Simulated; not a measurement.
# Relaxation around Ge on the O site in BaZrO₃

Ge on the O site in BaZrO₃, a crystal with space group I4/mcm: charge state −2, in a supercell of 40 atoms. The atoms were relaxed with PBEsol.

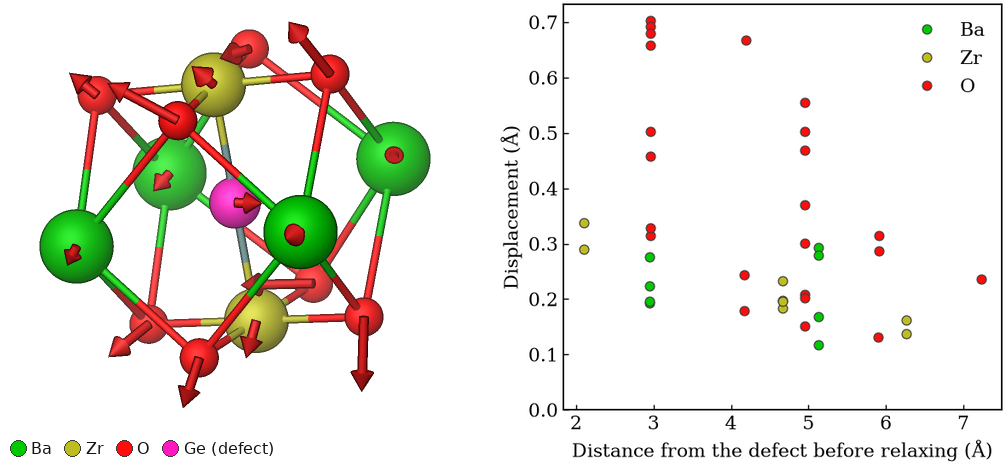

Left: the surroundings of the defect before relaxing, with arrows 2 times as long as the displacements. Right: how far each other atom moves.

The nearest neighbours of the Ge atom are two Zr. Their distance from it grows from 2.10 to 2.38 Å on average. Ge itself leaves the site's centre by 0.25 Å. The largest displacement of another atom is 0.70 Å; beyond 4.2 Å, half the shortest distance between a defect and its periodic image, no atom moves by more than 0.67 Å.

Measured cost: 53 s on 4 threads of Intel Xeon Platinum 8488C (Sapphire Rapids), shared host (relaxation of atoms, PBEsol, Ba8Zr8GeO23, 40 atoms, charge -2, k-mesh 1×1×1, cutoff 420 eV).
